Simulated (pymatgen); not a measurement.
# Cr₂SiO₄: X-ray and neutron lines compared

Cr₂SiO₄ in the orthorhombic space group Fddd; a = 5.701 Å, b = 9.585 Å and c = 11.165 Å. The two patterns below are simulations from the same structure, for Cu Kα₁ radiation (1.5406 Å) and neutrons of 2.41 Å (without magnetic scattering). The axis Q = 4π sin θ/λ doesn’t depend on the wavelength, so lines of the same planes stand at the same place.

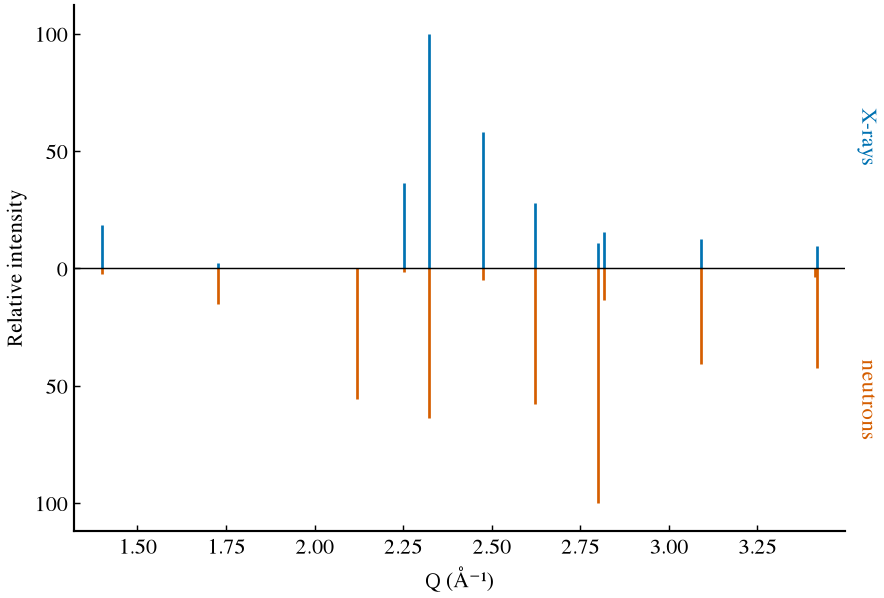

In the range that both cover, (131) (d = 2.704 Å) is the strongest line with X-rays and (222) (d = 2.243 Å) with neutrons. (222) goes from 11 % with X-rays to 100 % with neutrons. (202) goes from 58 % with X-rays to 5 % with neutrons. X-rays scatter from electrons, so Cr with 24 of them outweighs O with 8, and the atoms' scattering falls off towards high Q. Neutrons scatter from nuclei, without such a fall-off, and with scattering lengths that have nothing to do with the number of electrons: 3.6 fm for Cr, 4.1 fm for Si and 5.8 fm for O. The X-ray pattern was computed with B factors of 0.3 to 0.6 Å², the neutron pattern with the atoms at rest. Both patterns are scaled to their strongest line in the range shown; lines under about 2 % are missing.

Wall times of the underlying runs (pymatgen, Cr2SiO4), all on 1 thread of Arm Neoverse V2, shared host:

| run | wall time |
| --- | --- |
| X-ray powder pattern | 1.2 s |
| neutron powder pattern | 1.2 s |
